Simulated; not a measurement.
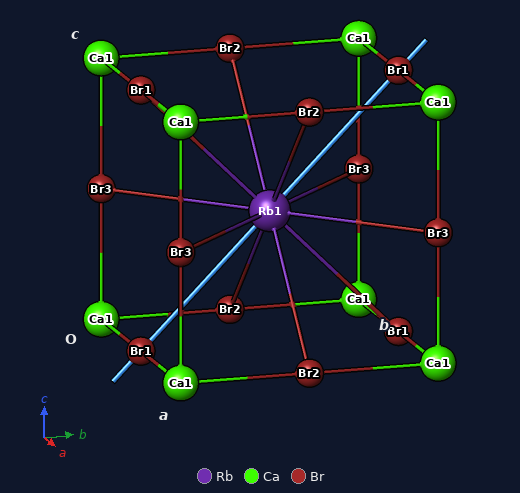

Crystal: RbCaBr3, the input geometry of an electronic-structure calculation (not necessarily at equilibrium). The coloured rod is the axis of a symmetry operation of the crystal. The drawing is computed from the coordinates (standard cell, symmetry found to 0.002 Å).

a = 5.737 Å, b = 5.737 Å, c = 5.737 Å, α = 90.00°, β = 90.00°, γ = 90.00°.

```
atom       x       y       z
 Rb1  0.5000  0.5000  0.5000
 Ca1  0.0000  0.0000  0.0000
 Br1  0.5000  0.0000  0.0000
 Br2  0.0000  0.5000  0.0000
 Br3  0.0000  0.0000  0.5000
```

Take the operation x, y, z → −x+1, z, y.

**What kind of operation is it, and where does it lie?**

It is a 2-fold rotation, about the line along [0 1 1] through (1/2, 1/2, 1/2).

**Onto which atom does it carry each atom (up to whole multiples of a, b and c)?**

Rb1 → Rb1, Ca1 → Ca1, Br1 → Br1, Br2 → Br3, Br3 → Br2.

The LDA single point behind this (5 atoms in its input) took 10 s of wall time on one thread (processor not recorded). The program was a development build.
